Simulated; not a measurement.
# KBaCeBiO6 (F-43m): a band-gap study from PBE to G0W0 at the band limit

Wanted: the gap of KBaCeBiO6 (F-43m) by functionals, hybrids and G0W0, carried to the basis limit, with what remains uncertain.

Calculated with an electronic-structure code; density functionals, hybrids, G0W0, plane waves, PAW.

In doubt: a part-filled 4f shell, where there is one, can sit in one of many states (step 5), so energies may not be the lowest and differences between runs may mislead; derivatives with an open 4f shell can jump between states (step 5), which bears on forces and vibrations.

**1. The starting structure**

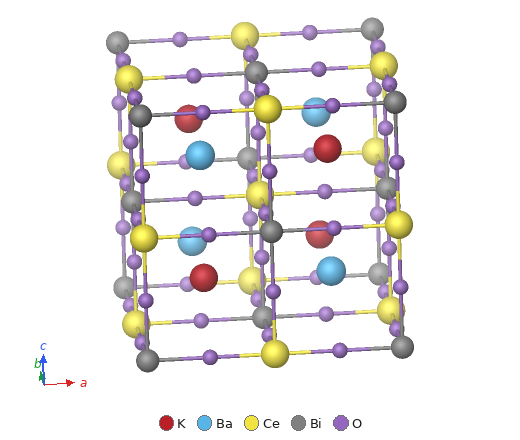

Start, viewed slightly off an axis; potassium red, barium blue, cerium yellow, bismuth grey, oxygen purple. This picture shows the conventional cell, with its axes. Some periodic images of atoms are drawn too.

As a file:

```cif
data_structure
_symmetry_space_group_name_H-M 'P 1'
_symmetry_Int_Tables_number 1
_cell_length_a 6.1716
_cell_length_b 6.1716
_cell_length_c 6.1716
_cell_angle_alpha 60.000
_cell_angle_beta 60.000
_cell_angle_gamma 60.000
_cell_volume 166.22
loop_
_atom_site_label
_atom_site_type_symbol
_atom_site_fract_x
_atom_site_fract_y
_atom_site_fract_z
_atom_site_occupancy
K1 K 0.75000 0.75000 0.75000 1
Ba2 Ba 0.25000 0.25000 0.25000 1
Ce3 Ce 0.50000 0.50000 0.50000 1
Bi4 Bi 0.00000 0.00000 0.00000 1
O5 O 0.75466 0.24534 0.24534 1
O6 O 0.24534 0.75466 0.75466 1
O7 O 0.75466 0.75466 0.24534 1
O8 O 0.24534 0.24534 0.75466 1
O9 O 0.24534 0.75466 0.24534 1
O10 O 0.75466 0.24534 0.75466 1
```

The cell and positions are those that the Materials Project relaxed with its own functionals (PBE, PBE+U or r2SCAN), kept fixed. At the settings of the band run the largest force is still 0.13 eV/Å. Spin-orbit coupling is left out unless a step names it.

**2. PBE bands**

The cheap functional maps the bands first; the places of the edges decide which points the dearer methods must see.

This step: DFT, PBE, plane waves, PAW; PAW set soft_1.

input.yaml

```yaml
crystal:
  lattice:
    - [0.0, 4.3639834, 4.3639834]
    - [4.3639834, 0.0, 4.3639834]
    - [4.3639834, 4.3639834, 0.0]
  atoms:
    - { symbol: K, position: [0.75, 0.75, 0.75] }
    - { symbol: Ba, position: [0.25, 0.25, 0.25] }
    - { symbol: Ce, position: [0.5, 0.5, 0.5] }
    - { symbol: Bi, position: [0.0, 0.0, 0.0] }
    - { symbol: O, position: [0.75466446, 0.24533554, 0.24533554] }
    - { symbol: O, position: [0.24533554, 0.75466446, 0.75466446] }
    - { symbol: O, position: [0.75466446, 0.75466446, 0.24533554] }
    - { symbol: O, position: [0.24533554, 0.24533554, 0.75466446] }
    - { symbol: O, position: [0.24533554, 0.75466446, 0.24533554] }
    - { symbol: O, position: [0.75466446, 0.24533554, 0.75466446] }
kpoints:
  mp_grid: { grid: [6, 6, 6] }
  band_path:
    path:
      - [[0.0, 0.0, 0.0], [-0.5, -0.5, 0.0], [-0.375, -0.375, 0.25]]
      - [[-0.375, 0.0, 0.375], [0.0, 0.0, 0.0], [0.0, 0.0, 0.5], [-0.5, -0.25, 0.25], [-0.5, -0.5, 0.0]]
    npoints: 10
hamiltonian:
  xc: pbe
  pseudopotentials: { kind: paw, paw: { folder: soft_1 } }
scf:
  occupations: { method: fermi_dirac, width: 0.02 }
  n_extra_bands: 7
output:
  eigenvalues: true
  forces: true
  stress: true
  write_density: true
  write_potential: true
  elf: true
  volumetric_format: npy
```

The run is started by

```sh
> dft run input.yaml --threads 2 --pin off --max-ram 92160MiB --backend cuda --events-out ev --progress --plain --runs-dir out --devices 1 --max-vram 13GiB
```

Numbers of over 12 decimals in the logs are rounded to 6 here.

Log:

```text
scf.n_extra_bands = 7 over 41 filled bands (N_el = 82.0): the run solves 48 bands
GPUs: using 1 of 1 available (devices: 1).
Engine: dft, x86_64-unknown-linux-gnu
Pseudopotentials: kind: paw
Pseudopotential: K, paw, valence charge 9, recommended cutoff 420 eV (normal), soft_1/K.paw
Pseudopotential: Ba, paw, valence charge 10, recommended cutoff 420 eV (normal), soft_1/Ba.paw
Pseudopotential: Ce, paw, valence charge 12, recommended cutoff 420 eV (normal), soft_1/Ce.paw
Pseudopotential: Bi, paw, valence charge 15, recommended cutoff 420 eV (normal), soft_1/Bi.paw
Pseudopotential: O, paw, valence charge 6, recommended cutoff 420 eV (normal), soft_1/O.paw
Functional definition: PBE
  parameter kappa = 0.804
  parameter beta = 0.066725
  exchange = pbe_x(kappa = kappa, mu = beta*pi^2/3)
  correlation = pbe_c(beta = beta)
device memory: the entry about to start is reckoned to put 3.2 GiB on a device that reports 55.9 GiB free (of which the cap on the GPU budget leaves the run 13.0 GiB)
GPU FFT provider: cuFFT
GPU libraries: cuBLAS 13.8.2, cuFFT 12.4.0, cuSOLVER 12.3.4
Crystal: 10 atoms, lattice volume = 166.218 Å³
Basis set: ecut = 420 eV, 3287 PW (Γ), exchange–correlation on 90×90×90 points (8 copies of the dense FFT grid, shifted against one another)
Bands: 48, of which v1, the nominal top of the filled ones, is band 41 counted from 1 (40 counted from 0)
Symmetry: 24 space group operations
Space group: F-43m (ITA 216), of the structure as read, at distance tolerance 5.5e-5 Å
k-points: 16 of 216 (time reversal used)
Non-local potential: K, projectors of the file, l = 0: 3, l = 1: 2, l = 2: 2
Non-local potential: Ba, projectors of the file, l = 0: 3, l = 1: 2, l = 2: 2, l = 3: 2
Non-local potential: Ce, projectors of the file, l = 0: 3, l = 1: 2, l = 2: 2, l = 3: 3
Non-local potential: Bi, projectors of the file, l = 0: 2, l = 1: 2, l = 2: 2, l = 3: 1
Non-local potential: O, projectors of the file, l = 0: 2, l = 1: 2, l = 2: 1
PAW form: soft (Blöchl's): semilocal exchange-correlation on the pseudo side does not see the compensation charge
PAW one-centre angular grid: K, 110 points (default); XC on 64 Gauss nodes
PAW one-centre angular grid: Ba, 194 points (default); XC on 64 Gauss nodes
PAW one-centre angular grid: Ce, 590 points (default); XC on 64 Gauss nodes
PAW one-centre angular grid: Bi, 590 points (default); XC on 64 Gauss nodes
PAW one-centre angular grid: O, 110 points (default); XC on 64 Gauss nodes
Initial density: superposition of atomic densities (chi_scale 0.1, normalization cell, long waves kept (reshape's long-wave potential 0.01 eV rms))
Initial wavefunctions: pseudopotential atomic-orbital guess
GPU buffer pool allocated for 91125 grid points (all kernels)
GPU transforms: local potential and band sums: pruned to the plane-wave sphere, on 45×45×45
Functional: x = pbe(κ = 0.804, μ = 0.219515), c = pbe(β = 0.066725)
SCF iter   1: F=—  HF=-29879.663271 eV  |F-HF|=—  |Δ(HF+E_count)|=         —  Δρ=1.48e-1  dr2=7.39e1  ethr=3.10e-3  ⟨swp⟩=8.1  Hψ=3277  notcnv=0
preconditioner: auto → Resta (q_TF=auto, 2.425 Å⁻¹)  ε∞=7.2  [insulator: Δε(μ)=0.090 eV  Ē_g=10.096 eV  σ=0.020 eV  W_gap=0.63  n_scr=50 (ndim 8)  ℏωp=25.1 eV  f_vac=0.000  D(μ)=2.94/eV (n_scr^D=14)  ε∞_Penn≈7.2]
SCF iter   2: F=—  HF=-29876.008134 eV  |F-HF|=—  |Δ(HF+E_count)|=    3.66e0  Δρ=8.32e-2  dr2=2.32e1  ethr=3.10e-3  ⟨swp⟩=2.6  Hψ=1621  notcnv=0  defer=6
SCF iter   3: F=—  HF=-29874.512872 eV  |F-HF|=—  |Δ(HF+E_count)|=    1.50e0  Δρ=4.11e-2  dr2=3.55e0  ethr=3.10e-3  ⟨swp⟩=3.8  Hψ=1667  notcnv=0  defer=6
SCF iter   4: F=—  HF=-29874.321607 eV  |F-HF|=—  |Δ(HF+E_count)|=   1.91e-1  Δρ=2.09e-2  dr2=8.80e-1  ethr=3.10e-3  ⟨swp⟩=2.1  Hψ=980  notcnv=0  defer=31
SCF iter   5: F=—  HF=-29874.239923 eV  |F-HF|=—  |Δ(HF+E_count)|=   8.17e-2  Δρ=2.08e-3  dr2=1.38e-2  ethr=1.07e-3  ⟨swp⟩=4.1  Hψ=1118  notcnv=0  defer=30
SCF iter   6: F=—  HF=-29874.235660 eV  |F-HF|=—  |Δ(HF+E_count)|=   4.26e-3  Δρ=5.16e-4  dr2=6.22e-4  ethr=1.68e-5  ⟨swp⟩=2.4  Hψ=1165  notcnv=0  defer=30
SCF iter   7: F=—  HF=-29874.235465 eV  |F-HF|=—  |Δ(HF+E_count)|=   1.95e-4  Δρ=1.76e-4  dr2=1.06e-4  ethr=7.58e-7  ⟨swp⟩=2.4  Hψ=1328  notcnv=0  defer=30
SCF iter   8: F=—  HF=-29874.235427 eV  |F-HF|=—  |Δ(HF+E_count)|=   3.75e-5  Δρ=6.88e-5  dr2=1.42e-5  ethr=1.30e-7  ⟨swp⟩=2.4  Hψ=1245  notcnv=0  defer=30
SCF iter   9: F=—  HF=-29874.235578 eV  |F-HF|=—  |Δ(HF+E_count)|=   1.50e-4  Δρ=2.48e-5  dr2=1.60e-6  ethr=1.74e-8  ⟨swp⟩=2.4  Hψ=1320  notcnv=0  defer=30
SCF iter  10: F=-29874.235578 eV  HF=-29874.235578 eV  |F-HF|=3.03e-8  |Δ(HF+E_count)|=   1.63e-7  Δρ=3.58e-6  dr2=5.59e-8  ethr=1.22e-10  ⟨swp⟩=13.4  Hψ=6174  notcnv=0
SCF 1 converged in 10 iterations: F = -29874.235578 eV  dr2 = 5.59e-8
[...]
device memory: the entry about to start is reckoned to put 2.5 GiB on a device that reports 52.8 GiB free (of which the cap on the GPU budget leaves the run 13.0 GiB)
NSCF: frozen V_eff on 62 k-points
SCF converged after 10 iterations
Free energy (F): -29874.235578 eV
Harris-Foulkes:  -29874.235578 eV  (|F-HF|=3.03e-8)
Internal energy: -29874.235578 eV  (E = F + TS)
E sigma→0 (E₀):  -29874.235578 eV
Fermi energy:    8.381586 eV
--- Per-component energies (eV) ---
  E_band       = -249.182642
  E_kinetic    = 1914.773439
  E_local      = -4754.527864  (includes V_loc(G=0)·N_el)
  E_nonlocal   = 930.117023
  E_hartree    = 1757.549719
  E_xc         = -1061.165822
  E_vxc        = -1144.885313  (∫ρ·V_xc dr)
  E_paw        = -23193.215613  (= ΣΔE_a)
  E_vpaw       = -709.765436  (= ΣTr[D̂ρ^β])
  E_aug_tail   = 0.004792  (compensation charges beyond the density's cutoff)
  E_ewald      = -5467.771251
  E_smearing   = -0.000000  (= −TS)
  E_closure    = 0.000000  (closes the sum)
  Σ components = -29874.235578   (vs F -29874.235578, Δ=0.00e0)
--- Forces (eV/Å), atoms counted from 1 ---
  atom   1  K      0.00000000    -0.00000000    -0.00000000
  atom   2  Ba    -0.00000000     0.00000000     0.00000000
  atom   3  Ce     0.00000000    -0.00000000    -0.00000000
  atom   4  Bi    -0.00000000     0.00000000     0.00000000
  atom   5  O     -0.13419724     0.00000000     0.00000000
  atom   6  O      0.13419724    -0.00000000    -0.00000000
  atom   7  O      0.00000000    -0.00000000     0.13419724
  atom   8  O     -0.00000000     0.00000000    -0.13419724
  atom   9  O     -0.00000000    -0.13419724     0.00000000
  atom  10  O      0.00000000     0.13419724    -0.00000000
  max |Σ_I F_I| component: 2.78e-17 eV/Å
--- Stress (GPa, compression-positive) ---
       -0.795805      -0.000000      -0.000000
        0.000000      -0.795805       0.000000
       -0.000000       0.000000      -0.795805
  P = ⅓ Tr σ = -0.7958 GPa (-7.958 kbar)
--- Band table (eV; the first three rows and the last of 16) ---
  k-point 0: bands = [... 37 lower, 6.6475, 7.5809, 7.5809, 7.5809, 9.6469, 9.7603, 9.9367, 9.9367, ... 3 higher]
  k-point 1: bands = [... 37 lower, 6.6659, 7.4947, 7.4947, 7.5098, 9.5686, 9.6562, 9.9264, 9.9264, ... 3 higher]
  k-point 2: bands = [... 37 lower, 6.7925, 7.3332, 7.3344, 7.3344, 9.4243, 9.6541, 9.9092, 9.9092, ... 3 higher]
  k-point 15: bands = [... 37 lower, 6.7310, 6.7435, 7.0743, 7.4388, 9.2517, 9.6567, 9.8834, 9.8955, ... 3 higher]
```

Elapsed: 8.5 s, on 1 × NVIDIA H100 80GB HBM3 (shared by 6 runs) with 2 threads of AMD EPYC 7R13 (Zen 3), shared host; peak memory 1 GiB.

This step gave:

```
pressure             : -0.7958 GPa
filled bands         : 41
gap                  : 1.576 eV
valence top at       : Γ
conduction bottom at : X
least direct gap     : 1.605 eV
```

The gap is indirect, with the least direct gap 0.03 eV higher.

The electronic bands at the labelled points (eV, zero at the top of the highest nominally filled band):

```tsv
point	band 38	band 39	band 40	band 41	band 42	band 43	band 44	band 45
Γ	-0.93	0.00	0.00	0.00	2.07	2.18	2.36	2.36
X	-0.88	-0.77	-0.77	-0.03	1.58	2.07	2.29	2.29
U	-0.80	-0.63	-0.57	-0.14	1.70	2.08	2.30	2.32
jump to K	-0.80	-0.63	-0.57	-0.14	1.70	2.08	2.30	2.32
Γ	-0.93	0.00	0.00	0.00	2.07	2.18	2.36	2.36
L	-0.66	-0.39	-0.28	-0.28	1.80	2.07	2.32	2.32
W	-0.89	-0.87	-0.36	-0.24	1.69	2.08	2.30	2.33
X	-0.88	-0.77	-0.77	-0.03	1.58	2.07	2.29	2.29
```

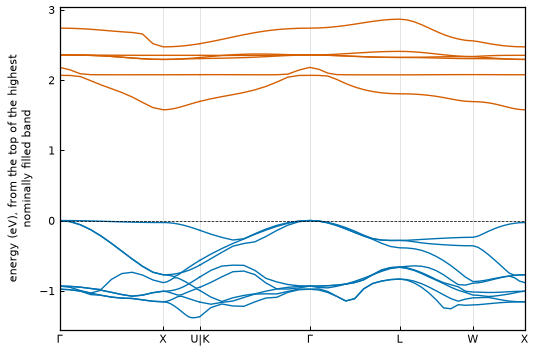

Electronic bands along the path; lines of filled and empty bands in two colours.

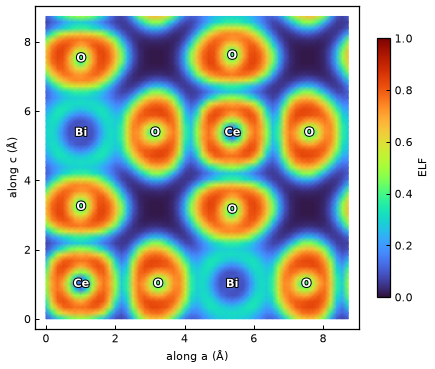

ELF in the ac plane of the conventional cell at fractional y = 0.000, with atoms of Ce and Bi and O within 0.2 Å of it. It is the smooth field of the valence electrons, not physical close to the nuclei. The map starts off the cell's origin, so that atoms lie inside it.

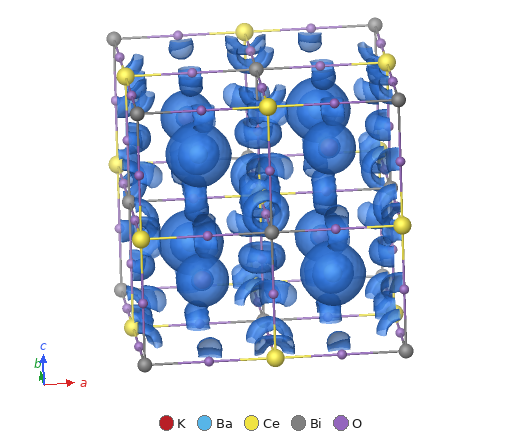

Surface of ELF = 0.8.

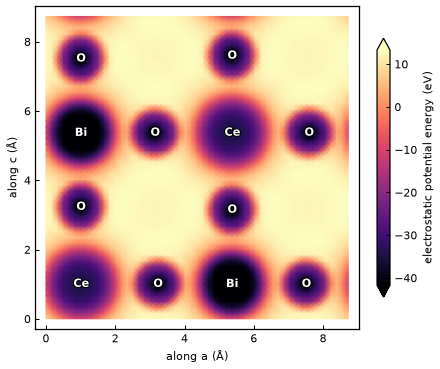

Electrostatic potential energy in the ac plane of the conventional cell at fractional y = 0.000, with atoms of Ce and Bi and O within 0.2 Å of it. With pseudopotentials it is smooth inside the atoms' cores, unlike the true potential. The map starts off the cell's origin, so that atoms lie inside it.

**3. LDA**

A second semilocal functional shows how much of the gap hangs on that choice alone.

This step: DFT, LDA, plane waves, PAW; PAW set soft_1.

Edit input.yaml of step 2 so:

```diff
@@ -20,10 +20,14 @@
     path:
-      - [[0.0, 0.0, 0.0], [-0.5, -0.5, 0.0], [-0.375, -0.375, 0.25]]
-      - [[-0.375, 0.0, 0.375], [0.0, 0.0, 0.0], [0.0, 0.0, 0.5], [-0.5, -0.25, 0.25], [-0.5, -0.5, 0.0]]
-    npoints: 10
+      - [0.0, 0.0, 0.0]
+      - [-0.5, -0.5, 0.0]
+      - [-0.375, -0.375, 0.25]
+      - [-0.375, 0.0, 0.375]
+      - [0.0, 0.0, 0.5]
+      - [-0.5, -0.25, 0.25]
+    npoints: 1
 hamiltonian:
-  xc: pbe
-  pseudopotentials: { kind: paw, paw: { folder: soft_1 } }
+  xc: lda
+  pseudopotentials: { kind: paw, paw: { folder: soft_1 }, xc_functional: pbe }
 scf:
-  occupations: { method: fermi_dirac, width: 0.02 }
+  occupations: { method: fixed }
   n_extra_bands: 7
@@ -33,5 +37 @@
   stress: true
-  write_density: true
-  write_potential: true
-  elf: true
-  volumetric_format: npy
```

Log:

```text
[...]
GPUs: using 1 of 1 available (devices: 1).
[...]
GPU FFT provider: cuFFT
GPU libraries: cuBLAS 13.8.2, cuFFT 12.4.0, cuSOLVER 12.3.4
Crystal: 10 atoms, lattice volume = 166.218 Å³
Basis set: ecut = 420 eV, 3287 PW (Γ)
Bands: 48, of which v1, the nominal top of the filled ones, is band 41 counted from 1 (40 counted from 0)
Symmetry: 24 space group operations
[...]
k-point 0: bands = [... 37 lower, 6.2395, 7.1940, 7.1940, 7.1940, 9.2091, 9.2593, 9.5070, 9.5070, ... 3 higher]
  k-point 1: bands = [... 37 lower, 6.2574, 7.1041, 7.1041, 7.1212, 9.0956, 9.2254, 9.4961, 9.4961, ... 3 higher]
  k-point 2: bands = [... 37 lower, 6.3879, 6.9358, 6.9358, 6.9407, 8.9742, 9.2249, 9.4781, 9.4781, ... 3 higher]
  k-point 15: bands = [... 37 lower, 6.3193, 6.3297, 6.6688, 7.0469, 8.7939, 9.2282, 9.4510, 9.4638, ... 3 higher]
[key lines of the parts left out:]
SCF converged after 18 iterations
Free energy (F): -29100.340097 eV
Fermi energy:    7.194038 eV
P = ⅓ Tr σ = -8.2546 GPa (-82.546 kbar)
```

Elapsed: 12 s, on 1 × NVIDIA H100 80GB HBM3 (shared by 6 runs) with 2 threads; peak memory 0.99 GiB; 16 s of CPU time.

This step gave:

```
pressure             : -8.255 GPa
gap                  : 1.488 eV
valence top at       : Γ
conduction bottom at : X
least direct gap     : 1.518 eV
```

The gap stands −0.09 eV against PBE.

**4. PBEsol**

This step: DFT, PBEsol, plane waves, PAW; PAW set soft_1.

Edit input.yaml of step 3 so:

```diff
@@ -28,3 +28,3 @@
 hamiltonian:
-  xc: lda
+  xc: pbesol
   pseudopotentials: { kind: paw, paw: { folder: soft_1 }, xc_functional: pbe }
@@ -37 +37,5 @@
   stress: true
+  write_density: true
+  write_potential: true
+  elf: true
+  volumetric_format: npy
```

Log:

```text
[...]
GPUs: using 1 of 1 available (devices: 1).
[...]
GPU FFT provider: cuFFT
GPU libraries: cuBLAS 13.8.2, cuFFT 12.4.0, cuSOLVER 12.3.4
Crystal: 10 atoms, lattice volume = 166.218 Å³
Basis set: ecut = 420 eV, 3287 PW (Γ), exchange–correlation on 90×90×90 points (8 copies of the dense FFT grid, shifted against one another)
[...]
k-point 0: bands = [... 37 lower, 6.4884, 7.4370, 7.4370, 7.4370, 9.4911, 9.5625, 9.7861, 9.7861, ... 3 higher]
  k-point 1: bands = [... 37 lower, 6.5068, 7.3484, 7.3484, 7.3646, 9.3898, 9.5040, 9.7753, 9.7753, ... 3 higher]
  k-point 2: bands = [... 37 lower, 6.6349, 7.1834, 7.1834, 7.1847, 9.2604, 9.5027, 9.7575, 9.7575, ... 3 higher]
  k-point 15: bands = [... 37 lower, 6.5690, 6.5814, 6.9178, 7.2916, 9.0790, 9.5056, 9.7305, 9.7432, ... 3 higher]
[key lines of the parts left out:]
SCF converged after 18 iterations
Free energy (F): -29480.473520 eV
Fermi energy:    7.437044 eV
P = ⅓ Tr σ = -4.9883 GPa (-49.883 kbar)
```

The job ended after 19 s (1 × NVIDIA H100 80GB HBM3 (shared by 6 runs) with 2 threads; peak memory 1 GiB).

Numbers from this step:

```
pressure             : -4.988 GPa
gap                  : 1.533 eV
valence top at       : Γ
conduction bottom at : X
least direct gap     : 1.562 eV
```

The gap stands −0.04 eV against PBE.

**5. PBE+SOC**

The many-body steps leave out spin-orbit coupling, so its effect is taken from a two-component run, with twice the bands.

This step: DFT, PBE with spin-orbit coupling, plane waves, PAW; PAW set soft_1.

Edit input.yaml of step 4 so:

```diff
@@ -28,7 +28,10 @@
 hamiltonian:
-  xc: pbesol
-  pseudopotentials: { kind: paw, paw: { folder: soft_1 }, xc_functional: pbe }
+  xc: pbe
+  pseudopotentials: { kind: paw_fr, paw: { folder: soft_1 } }
 scf:
   occupations: { method: fixed }
-  n_extra_bands: 7
+  n_extra_bands: 14
+magnetization:
+  noncollinear: true
+  spin_orbit: true
 output:
```

Log:

```text
[...]
GPUs: using 1 of 1 available (devices: 1).
[...]
non-collinear run that drives no moment, with spin-orbit: no starting moment large enough to seed its density (crystal.atoms[].spin), no starting occupations that ask for one, no magnetisation constraint and no magnetic field, so the semilocal B_xc is pinned to zero
[...]
k-point 0: bands = [... 78 lower, 7.5700, 7.5700, 7.5700, 7.5700, 9.5726, 9.5726, 9.7803, 9.7803, ... 10 higher]
  k-point 1: bands = [... 78 lower, 7.4907, 7.4915, 7.4955, 7.4955, 9.5530, 9.5530, 9.5852, 9.5852, ... 10 higher]
  k-point 2: bands = [... 78 lower, 7.3184, 7.3184, 7.3699, 7.3708, 9.4101, 9.4101, 9.5749, 9.5749, ... 10 higher]
  k-point 15: bands = [... 78 lower, 7.0551, 7.0686, 7.4218, 7.4262, 9.2598, 9.2601, 9.5675, 9.5738, ... 10 higher]
[key lines of the parts left out:]
SCF converged after 19 iterations
Magnetization: |M| = 0.0000 μB,  M = (+0.0000, +0.0000, +0.0000) μB
Free energy (F): -29926.457112 eV
Fermi energy:    7.569971 eV
P = ⅓ Tr σ = -0.8535 GPa (-8.535 kbar)
```

The job ended after 19 s (1 × NVIDIA H100 80GB HBM3 (shared by 6 runs) with 2 threads; peak memory 1.3 GiB).

This step gave:

| Property | Result |
| --- | --- |
| pressure | -0.8535 GPa |
| gap | 1.614 eV |
| valence top at | Γ |
| conduction bottom at | X |
| least direct gap | 1.648 eV |

The gap stands +0.04 eV against PBE.

**6. r2SCAN**

r2SCAN sits between gradient functionals and hybrids in what it does to gaps, at little more than semilocal cost.

This step: DFT, r2SCAN, plane waves, PAW; PAW set soft_1.

Edit input.yaml of step 5 so:

```diff
@@ -28,10 +28,7 @@
 hamiltonian:
-  xc: pbe
-  pseudopotentials: { kind: paw_fr, paw: { folder: soft_1 } }
+  xc: r2scan
+  pseudopotentials: { kind: paw, paw: { folder: soft_1 } }
 scf:
   occupations: { method: fixed }
-  n_extra_bands: 14
-magnetization:
-  noncollinear: true
-  spin_orbit: true
+  n_extra_bands: 7
 output:
```

Log:

```text
[...]
GPUs: using 1 of 1 available (devices: 1).
[...]
GPU FFT provider: cuFFT
GPU libraries: cuBLAS 13.8.2, cuFFT 12.4.0, cuSOLVER 12.3.4
Crystal: 10 atoms, lattice volume = 166.218 Å³
Basis set: ecut = 500 eV, 4279 PW (Γ), exchange–correlation on 192×192×192 points (64 copies of the dense FFT grid, shifted against one another)
[...]
k-point 0: bands = [... 37 lower, 6.2890, 7.2136, 7.2136, 7.2136, 9.5862, 9.8472, 9.8898, 9.8898, ... 3 higher]
  k-point 1: bands = [... 37 lower, 6.3109, 7.1290, 7.1290, 7.1418, 9.5695, 9.6018, 9.8806, 9.8806, ... 3 higher]
  k-point 2: bands = [... 37 lower, 6.4638, 6.9625, 6.9806, 6.9806, 9.3875, 9.5900, 9.8649, 9.8649, ... 3 higher]
  k-point 15: bands = [... 37 lower, 6.3800, 6.3830, 6.7138, 7.0732, 9.2282, 9.5921, 9.8417, 9.8524, ... 3 higher]
[key lines of the parts left out:]
SCF converged after 10 iterations
Free energy (F): -29930.101896 eV
Fermi energy:    7.213575 eV
P = ⅓ Tr σ = -4.1218 GPa (-41.218 kbar)
```

It took 14 s on 1 × NVIDIA H100 80GB HBM3 (shared by 6 runs) with 2 threads; peak memory 1.3 GiB; 22 s of CPU time.

This step gave:

| Item | Value |
| --- | --- |
| pressure | -4.122 GPa |
| gap | 1.955 eV |
| valence top at | Γ |
| conduction bottom at | X |
| least direct gap | 1.983 eV |

The gap stands +0.38 eV against PBE.

(Part 1 of 4 ends here.)

[Paths, hosts, dates, memory and timing lines, banners, echoed tables and standing remarks are left out of the program output.]

[Logs are printed without paths, hosts, clocks, repeated set-up lines and the standing remarks that a program may print on its own settings, such as how far it seeks lower states.]

[Runs of the session that timed out or met a known fault of the program may be left out.]

[Cells called generated may have been cut or substituted from an entry of the Crystallography Open Database or the Materials Project.]

[Hosts, paths, dates, database ids (printed as entryN), source tags and the programs' standing remarks are cut or masked in the printed files.]
